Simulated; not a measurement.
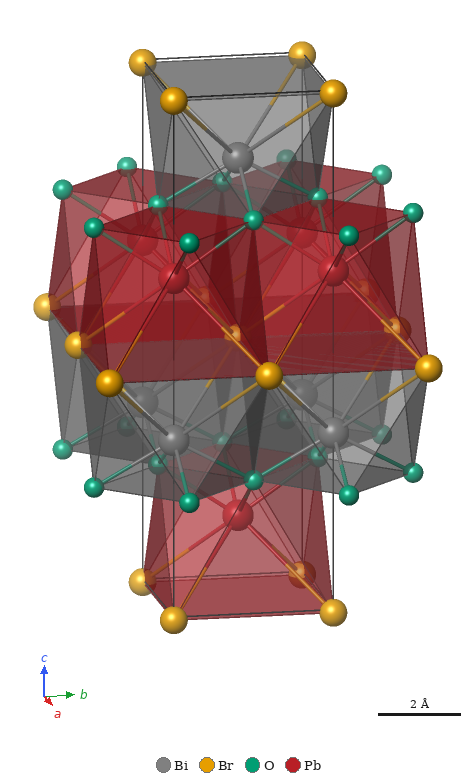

Fig. 1: The input geometry (polyhedral view of the cell 2 times as large as that of the calculation, set on its symmetry axes, seen slightly off an axis; polyhedra are completed across the faces of the cell). An atom can appear more than once, as a periodic image.

BiPbBrO2: geometry relaxation (part 1 of 2)

System: BiPbBrO2 (5 atoms in the cell).
Method: DFT PBE, scalar-relativistic, plane waves, PAW, no spin polarisation.

The structure derives from a Materials Project entry.

### Output
```
basis.fft_grid_basis auto: the FFT boxes are laid along the combinations [[1, 0, 1], [0, 1, 1], [0, 0, 1]] of the cell's own vectors, 4.010, 4.010 and 7.180 Å long. The dense box has 27×27×48 points. Along the cell's own vectors, as sized, it would have 48×48×48, 3.16 times as many. Of the 8 symmetry operations that the crystal satisfies within crystal.symmetry.tolerance (time reversal apart; of a slab, those that keep its plane) the dense box along the cell's own vectors carries 8, and the one as laid loses 6 of those. basis.fft_grid_basis: typed keeps the cell's own vectors: state it where this run's energies or levels are differenced outside the engine with another run's, or held beside a run that keeps those vectors.
Engine: dft, aarch64-unknown-linux-gnu
Pseudopotentials: kind: paw
Pseudopotential: Bi, paw, valence charge 15, recommended cutoff 420 eV (normal), Bi.paw
Pseudopotential: Br, paw, valence charge 7, recommended cutoff 420 eV (normal), Br.paw
Pseudopotential: O, paw, valence charge 6, recommended cutoff 420 eV (normal), O.paw
Pseudopotential: Pb, paw, valence charge 14, recommended cutoff 420 eV (normal), Pb.paw
Functional definition: PBE
  parameter kappa = 0.804
  parameter beta = 0.06672455060314922
  exchange = pbe_x(kappa = kappa, mu = beta*pi^2/3)
  correlation = pbe_c(beta = beta)
Crystal: 5 atoms, lattice volume = 106.068 Å³
Basis set: ecut = 420 eV, 2059 PW (Γ), FFT grids on a1+a3, a2+a3, a3, exchange–correlation on 54×54×96 points (8 copies of the dense FFT grid, shifted against one another)
Bands: 29, of which v1, the nominal top of the filled ones, is band 24 counted from 1 (23 counted from 0)
Symmetry: 8 space group operations
Space group: I4mm (ITA 107), of the structure as read, at distance tolerance 4.7e-5 Å
k-points: 102 of 1000 (time reversal used)
Non-local potential: Bi, projectors of the file, l = 0: 2, l = 1: 2, l = 2: 2, l = 3: 2
Non-local potential: Br, projectors of the file, l = 0: 2, l = 1: 2, l = 2: 2
Non-local potential: O, projectors of the file, l = 0: 2, l = 1: 2, l = 2: 1
Non-local potential: Pb, projectors of the file, l = 0: 2, l = 1: 2, l = 2: 2, l = 3: 2
PAW form: soft (Blöchl's): semilocal exchange-correlation on the pseudo side does not see the compensation charge
PAW one-centre angular grid: Bi, 590 points (default); XC on 64 Gauss nodes
PAW one-centre angular grid: Br, 110 points (default); XC on 64 Gauss nodes
PAW one-centre angular grid: O, 110 points (default); XC on 64 Gauss nodes
PAW one-centre angular grid: Pb, 590 points (default); XC on 64 Gauss nodes
Initial density: superposition of atomic densities (neutral atoms: chi_scale 0, normalization atom), corrected by the library's trained network
Initial wavefunctions: pseudopotential atomic-orbital guess
Functional: x = pbe(κ = 0.804, μ = 0.2195149727645171), c = pbe(β = 0.06672455060314922)
SCF iter   1: F=—  HF=-28221.993926 eV  |F-HF|=—  |Δ(HF+E_count)|=         —  Δρ=1.27e-3  dr2=1.23e-3  ethr=1.77e-3  ⟨swp⟩=7.4  Hψ=14666  notcnv=0
preconditioner: auto → Resta (q_TF=auto, 2.391 Å⁻¹)  ε∞=3.5  [insulator: Δε(μ)=1.805 eV  Ē_g=15.890 eV  σ=0.050 eV  W_gap=1.00  n_scr=24 (ndim 8)  ℏωp=25.0 eV  f_vac=0.005  D(μ)=0.00/eV (n_scr^D=0)  ε∞_Penn≈3.5]
SCF iter   2: F=—  HF=-28221.994232 eV  |F-HF|=—  |Δ(HF+E_count)|=   3.06e-4  Δρ=6.72e-4  dr2=3.33e-4  ethr=2.57e-6  ⟨swp⟩=3.0  Hψ=7000  notcnv=0  defer=2
SCF iter   3: F=—  HF=-28221.994486 eV  |F-HF|=—  |Δ(HF+E_count)|=   2.54e-4  Δρ=1.54e-4  dr2=2.14e-5  ethr=6.94e-7  ⟨swp⟩=2.0  Hψ=5245  notcnv=0  defer=2
SCF iter   4: F=—  HF=-28221.994493 eV  |F-HF|=—  |Δ(HF+E_count)|=   7.62e-6  Δρ=5.26e-5  dr2=3.21e-6  ethr=4.45e-8  ⟨swp⟩=2.0  Hψ=5281  notcnv=0  defer=2
SCF iter   5: F=—  HF=-28221.994495 eV  |F-HF|=—  |Δ(HF+E_count)|=   1.48e-6  Δρ=9.25e-6  dr2=1.24e-7  ethr=6.69e-9  ⟨swp⟩=2.0  Hψ=5285  notcnv=0  defer=2
SCF iter   6: F=-28221.994495 eV  HF=-28221.994495 eV  |F-HF|=1.78e-9  |Δ(HF+E_count)|=   9.37e-8  Δρ=2.72e-6  dr2=8.54e-9  ethr=2.08e-10  ⟨swp⟩=9.1  Hψ=14445  notcnv=0
SCF 1 converged in 6 iterations: F = -28221.994495 eV  dr2 = 8.54e-9
  greatest PAW one-centre occupation: 0.991 electrons in one spin orbital (limit 2), on the Bi atom at site 0 (counted from 0), in its partial waves of l = 2
relax step   1: F+E_penalty+E_count = -28221.99449501 eV  Δ(F+E_penalty+E_count) = +0.000e0 eV  max|allowed force component| = 1.949e-1 eV/Å  Δτ_max = 0.0000 Å  P = +0.017 GPa  Ω = 106.068 Å³  fix = [volume]  reactions: volume +0.017 GPa  (6 SCF iters, dr2 threshold 1.00e-7 eV, accepted)
Initial density: handed on by an earlier stage of this run
Initial wavefunctions: those handed on with the density
iter 1 solved again at ethr=8.92e-6 eV; its pass at ethr=3.10e-3 eV (dr2=4.28e-3 eV) is discarded
SCF iter   1: F=—  HF=-28221.995100 eV  |F-HF|=—  |Δ(HF+E_count)|=         —  Δρ=2.34e-3  dr2=4.03e-3  ethr=8.92e-6  ⟨swp⟩=2.6  Hψ=16317  notcnv=0
preconditioner: auto → Resta (q_TF=auto, 2.391 Å⁻¹)  ε∞=3.4  [insulator: Δε(μ)=1.812 eV  Ē_g=15.964 eV  σ=0.050 eV  W_gap=1.00  n_scr=24 (ndim 8)  ℏωp=25.0 eV  f_vac=0.004  D(μ)=0.00/eV (n_scr^D=0)  ε∞_Penn≈3.4]
SCF iter   2: F=—  HF=-28221.994251 eV  |F-HF|=—  |Δ(HF+E_count)|=   8.50e-4  Δρ=1.10e-3  dr2=9.99e-4  ethr=8.40e-6  ⟨swp⟩=2.3  Hψ=5437  notcnv=0
SCF iter   3: F=—  HF=-28221.994085 eV  |F-HF|=—  |Δ(HF+E_count)|=   1.65e-4  Δρ=2.37e-4  dr2=7.50e-5  ethr=2.08e-6  ⟨swp⟩=2.2  Hψ=5424  notcnv=0
SCF iter   4: F=—  HF=-28221.994086 eV  |F-HF|=—  |Δ(HF+E_count)|=   1.05e-6  Δρ=3.91e-5  dr2=1.62e-6  ethr=1.56e-7  ⟨swp⟩=2.6  Hψ=5177  notcnv=0
iter 5 did not close the SCF: its close was put off for the readings that it lacked (scf_convergence_deferred on its scf_iter line)
SCF iter   5: F=-28221.994088 eV  HF=-28221.994088 eV  |F-HF|=6.99e-8  |Δ(HF+E_count)|=   1.64e-6  Δρ=8.19e-6  dr2=9.04e-8  ethr=3.38e-9  ⟨swp⟩=2.4  Hψ=5220  notcnv=0
SCF iter   6: F=-28221.994088 eV  HF=-28221.994088 eV  |F-HF|=4.87e-9  |Δ(HF+E_count)|=   9.41e-8  Δρ=2.45e-6  dr2=7.15e-9  ethr=1.88e-10  ⟨swp⟩=3.2  Hψ=11770  notcnv=0
SCF 2 converged in 6 iterations: F = -28221.994088 eV  dr2 = 7.15e-9
relax step   2: F+E_penalty+E_count = -28221.99408797 eV  Δ(F+E_penalty+E_count) = +4.070e-4 eV  max|allowed force component| = 2.969e-1 eV/Å  Δτ_max = 0.0349 Å  P = +0.998 GPa  Ω = 106.068 Å³  energy of the carried Pulay correction = +1.092e-14 eV  fix = [volume]  (6 SCF iters, dr2 threshold 5.00e-7 eV, rejected (line search))
iter 1 solved again at ethr=3.47e-6 eV; its pass at ethr=3.10e-3 eV (dr2=1.67e-3 eV) is discarded
SCF iter   1: F=—  HF=-28221.998297 eV  |F-HF|=—  |Δ(HF+E_count)|=         —  Δρ=1.43e-3  dr2=1.55e-3  ethr=3.47e-6  ⟨swp⟩=2.2  Hψ=16140  notcnv=0
preconditioner: auto → Resta (q_TF=auto, 2.391 Å⁻¹)  ε∞=3.5  [insulator: Δε(μ)=1.795 eV  Ē_g=15.912 eV  σ=0.050 eV  W_gap=1.00  n_scr=24 (ndim 8)  ℏωp=25.0 eV  f_vac=0.005  D(μ)=0.00/eV (n_scr^D=0)  ε∞_Penn≈3.5]
SCF iter   2: F=—  HF=-28221.997963 eV  |F-HF|=—  |Δ(HF+E_count)|=   3.34e-4  Δρ=6.59e-4  dr2=3.56e-4  ethr=3.24e-6  ⟨swp⟩=2.8  Hψ=5171  notcnv=0
SCF iter   3: F=—  HF=-28221.997904 eV  |F-HF|=—  |Δ(HF+E_count)|=   5.86e-5  Δρ=1.50e-4  dr2=3.05e-5  ethr=7.41e-7  ⟨swp⟩=2.8  Hψ=5360  notcnv=0
SCF iter   4: F=—  HF=-28221.997906 eV  |F-HF|=—  |Δ(HF+E_count)|=   2.08e-6  Δρ=2.54e-5  dr2=6.70e-7  ethr=6.35e-8  ⟨swp⟩=2.6  Hψ=5122  notcnv=0
SCF iter   5: F=—  HF=-28221.997905 eV  |F-HF|=—  |Δ(HF+E_count)|=   1.06e-6  Δρ=5.54e-6  dr2=3.89e-8  ethr=1.39e-9  ⟨swp⟩=2.1  Hψ=5307  notcnv=0
SCF iter   6: F=—  HF=-28221.997905 eV  |F-HF|=—  |Δ(HF+E_count)|=   3.50e-8  Δρ=1.39e-6  dr2=2.27e-9  ethr=8.10e-11  ⟨swp⟩=2.0  Hψ=4848  notcnv=0
SCF iter   7: F=-28221.997905 eV  HF=-28221.997905 eV  |F-HF|=1.13e-10  |Δ(HF+E_count)|=   2.68e-9  Δρ=4.19e-7  dr2=2.13e-10  ethr=1.67e-12  ⟨swp⟩=5.7  Hψ=12175  notcnv=0
SCF 3 converged in 7 iterations: F = -28221.997905 eV  dr2 = 2.13e-10
relax step   3: F+E_penalty+E_count = -28221.99790524 eV  Δ(F+E_penalty+E_count) = -3.410e-3 eV  max|allowed force component| = 4.299e-2 eV/Å  Δτ_max = 0.0171 Å  P = +0.434 GPa  Ω = 106.068 Å³  energy of the carried Pulay correction = +3.276e-16 eV  fix = [volume]  reactions: volume +0.434 GPa  (7 SCF iters, accepted)
Basis set: ecut = 420 eV, 2067 PW (Γ), FFT grids on a1+a3, a2+a3, a3, exchange–correlation on 54×54×96 points (8 copies of the dense FFT grid, shifted against one another)
iter 1 solved again at ethr=4.09e-7 eV; its pass at ethr=3.10e-3 eV (dr2=1.96e-4 eV) is discarded
SCF iter   1: F=—  HF=-28221.998564 eV  |F-HF|=—  |Δ(HF+E_count)|=         —  Δρ=3.90e-4  dr2=1.82e-4  ethr=4.09e-7  ⟨swp⟩=3.0  Hψ=16623  notcnv=0
preconditioner: auto → Resta (q_TF=auto, 2.391 Å⁻¹)  ε∞=3.5  [insulator: Δε(μ)=1.808 eV  Ē_g=15.924 eV  σ=0.050 eV  W_gap=1.00  n_scr=24 (ndim 8)  ℏωp=25.0 eV  f_vac=0.005  D(μ)=0.00/eV (n_scr^D=0)  ε∞_Penn≈3.5]
SCF iter   2: F=—  HF=-28221.998538 eV  |F-HF|=—  |Δ(HF+E_count)|=   2.61e-5  Δρ=1.98e-4  dr2=4.33e-5  ethr=3.79e-7  ⟨swp⟩=2.3  Hψ=5399  notcnv=0
SCF iter   3: F=—  HF=-28221.998530 eV  |F-HF|=—  |Δ(HF+E_count)|=   8.09e-6  Δρ=3.68e-5  dr2=1.65e-6  ethr=9.02e-8  ⟨swp⟩=2.8  Hψ=5232  notcnv=0
iter 4 did not close the SCF: its close was put off for the readings that it lacked (scf_convergence_deferred on its scf_iter line)
SCF iter   4: F=-28221.998531 eV  HF=-28221.998531 eV  |F-HF|=5.87e-8  |Δ(HF+E_count)|=   6.61e-7  Δρ=7.32e-6  dr2=5.36e-8  ethr=3.44e-9  ⟨swp⟩=2.1  Hψ=4107  notcnv=0
iter 5 did not close the SCF: its close was put off for the readings that it lacked (scf_convergence_deferred on its scf_iter line)
SCF iter   5: F=-28221.998531 eV  HF=-28221.998531 eV  |F-HF|=2.23e-9  |Δ(HF+E_count)|=   6.58e-8  Δρ=1.54e-6  dr2=2.40e-9  ethr=1.12e-10  ⟨swp⟩=2.0  Hψ=5332  notcnv=0
SCF iter   6: F=-28221.998531 eV  HF=-28221.998531 eV  |F-HF|=1.02e-10  |Δ(HF+E_count)|=   2.82e-9  Δρ=4.02e-7  dr2=1.97e-10  ethr=5.00e-12  ⟨swp⟩=2.3  Hψ=9840  notcnv=0
SCF 4 converged in 6 iterations: F = -28221.998531 eV  dr2 = 1.97e-10
relax step   4: F+E_penalty+E_count = -28221.99853065 eV  Δ(F+E_penalty+E_count) = -6.254e-4 eV  max|allowed force component| = 5.185e-2 eV/Å  Δτ_max = 0.0171 Å  P = +0.539 GPa  Ω = 106.068 Å³  energy of the carried Pulay correction = -2.730e-17 eV  fix = [volume]  reactions: volume +0.539 GPa  (6 SCF iters, dr2 threshold 1.16e-7 eV, accepted)
iter 1 solved again at ethr=2.32e-7 eV; its pass at ethr=3.10e-3 eV (dr2=1.11e-4 eV) is discarded
SCF iter   1: F=—  HF=-28221.998825 eV  |F-HF|=—  |Δ(HF+E_count)|=         —  Δρ=3.09e-4  dr2=1.02e-4  ethr=2.32e-7  ⟨swp⟩=3.0  Hψ=16601  notcnv=0
preconditioner: auto → Resta (q_TF=auto, 2.391 Å⁻¹)  ε∞=3.5  [insulator: Δε(μ)=1.810 eV  Ē_g=15.925 eV  σ=0.050 eV  W_gap=1.00  n_scr=24 (ndim 8)  ℏωp=25.0 eV  f_vac=0.005  D(μ)=0.00/eV (n_scr^D=0)  ε∞_Penn≈3.5]
SCF iter   2: F=—  HF=-28221.998802 eV  |F-HF|=—  |Δ(HF+E_count)|=   2.31e-5  Δρ=1.53e-4  dr2=2.25e-5  ethr=2.13e-7  ⟨swp⟩=2.4  Hψ=4613  notcnv=0
SCF iter   3: F=—  HF=-28221.998802 eV  |F-HF|=—  |Δ(HF+E_count)|=   4.91e-7  Δρ=3.32e-5  dr2=1.25e-6  ethr=4.68e-8  ⟨swp⟩=2.9  Hψ=5680  notcnv=0
iter 4 did not close the SCF: its close was put off for the readings that it lacked (scf_convergence_deferred on its scf_iter line)
SCF iter   4: F=-28221.998802 eV  HF=-28221.998802 eV  |F-HF|=3.12e-8  |Δ(HF+E_count)|=   5.21e-7  Δρ=5.50e-6  dr2=3.22e-8  ethr=2.61e-9  ⟨swp⟩=2.0  Hψ=4025  notcnv=0
iter 5 did not close the SCF: its close was put off for the readings that it lacked (scf_convergence_deferred on its scf_iter line)
SCF iter   5: F=-28221.998802 eV  HF=-28221.998802 eV  |F-HF|=9.71e-10  |Δ(HF+E_count)|=   3.70e-8  Δρ=1.44e-6  dr2=2.45e-9  ethr=6.71e-11  ⟨swp⟩=2.0  Hψ=5388  notcnv=0
SCF iter   6: F=-28221.998802 eV  HF=-28221.998802 eV  |F-HF|=1.82e-11  |Δ(HF+E_count)|=   1.83e-9  Δρ=4.16e-7  dr2=1.55e-10  ethr=5.10e-12  ⟨swp⟩=2.2  Hψ=9338  notcnv=0
SCF 5 converged in 6 iterations: F = -28221.998802 eV  dr2 = 1.55e-10
relax step   5: F+E_penalty+E_count = -28221.99880219 eV  Δ(F+E_penalty+E_count) = -2.715e-4 eV  max|allowed force component| = 3.730e-2 eV/Å  Δτ_max = 0.0099 Å  P = +0.582 GPa  Ω = 106.068 Å³  energy of the carried Pulay correction = +5.460e-17 eV  fix = [volume]  reactions: volume +0.582 GPa  (6 SCF iters, dr2 threshold 1.68e-7 eV, accepted)
iter 1 solved again at ethr=8.18e-8 eV; its pass at ethr=3.10e-3 eV (dr2=3.93e-5 eV) is discarded
SCF iter   1: F=—  HF=-28221.998898 eV  |F-HF|=—  |Δ(HF+E_count)|=         —  Δρ=2.09e-4  dr2=3.88e-5  ethr=8.18e-8  ⟨swp⟩=2.7  Hψ=15747  notcnv=0
preconditioner: auto → Resta (q_TF=auto, 2.391 Å⁻¹)  ε∞=3.5  [insulator: Δε(μ)=1.804 eV  Ē_g=15.921 eV  σ=0.050 eV  W_gap=1.00  n_scr=24 (ndim 8)  ℏωp=25.0 eV  f_vac=0.005  D(μ)=0.00/eV (n_scr^D=0)  ε∞_Penn≈3.5]
SCF iter   2: F=—  HF=-28221.998885 eV  |F-HF|=—  |Δ(HF+E_count)|=   1.35e-5  Δρ=9.44e-5  dr2=7.11e-6  ethr=8.08e-8  ⟨swp⟩=2.2  Hψ=4068  notcnv=0
SCF iter   3: F=—  HF=-28221.998884 eV  |F-HF|=—  |Δ(HF+E_count)|=   6.15e-7  Δρ=2.17e-5  dr2=4.98e-7  ethr=1.48e-8  ⟨swp⟩=2.0  Hψ=5254  notcnv=0
iter 4 did not close the SCF: its close was put off for the readings that it lacked (scf_convergence_deferred on its scf_iter line)
SCF iter   4: F=-28221.998884 eV  HF=-28221.998884 eV  |F-HF|=8.28e-9  |Δ(HF+E_count)|=   1.41e-7  Δρ=3.19e-6  dr2=1.19e-8  ethr=1.04e-9  ⟨swp⟩=2.0  Hψ=4026  notcnv=0
iter 5 did not close the SCF: its close was put off for the readings that it lacked (scf_convergence_deferred on its scf_iter line)
SCF iter   5: F=-28221.998884 eV  HF=-28221.998884 eV  |F-HF|=1.78e-10  |Δ(HF+E_count)|=   1.03e-8  Δρ=9.29e-7  dr2=9.56e-10  ethr=2.48e-11  ⟨swp⟩=2.0  Hψ=5371  notcnv=0
SCF iter   6: F=-28221.998884 eV  HF=-28221.998884 eV  |F-HF|=1.46e-11  |Δ(HF+E_count)|=  4.87e-10  Δρ=2.61e-7  dr2=5.34e-11  ethr=1.99e-12  ⟨swp⟩=2.0  Hψ=8571  notcnv=0
SCF 6 converged in 6 iterations: F = -28221.998884 eV  dr2 = 5.34e-11
relax step   6: F+E_penalty+E_count = -28221.99888438 eV  Δ(F+E_penalty+E_count) = -8.218e-5 eV  max|allowed force component| = 1.406e-3 eV/Å  Δτ_max = 0.0034 Å  P = +0.550 GPa  Ω = 106.068 Å³  energy of the carried Pulay correction = +5.460e-17 eV  fix = [volume]  reactions: volume +0.550 GPa  (6 SCF iters, dr2 threshold 8.69e-8 eV, accepted)
Basis set: ecut = 420 eV, 2067 PW (Γ), FFT grids on a1+a3, a2+a3, a3, exchange–correlation on 54×54×100 points (8 copies of the dense FFT grid, shifted against one another)
Initial wavefunctions: pseudopotential atomic-orbital guess (no wavefunctions were taken with the density)
iter 1 solved again at ethr=6.56e-8 eV; its pass at ethr=3.10e-3 eV (dr2=3.15e-5 eV) is discarded
```

Timing: the PBE fixed-volume relaxation behind this (5 atoms in its input) took 28 s of wall time on 8 threads of Arm Neoverse V2, with a peak memory of 0.67 GiB. Command: `dft run input.yaml --threads 8 --pin off --max-ram 15360MiB --backend cpu --events-out ev --progress --plain --runs-dir out`. The host was shared, so the time is rough. The program was a development build.
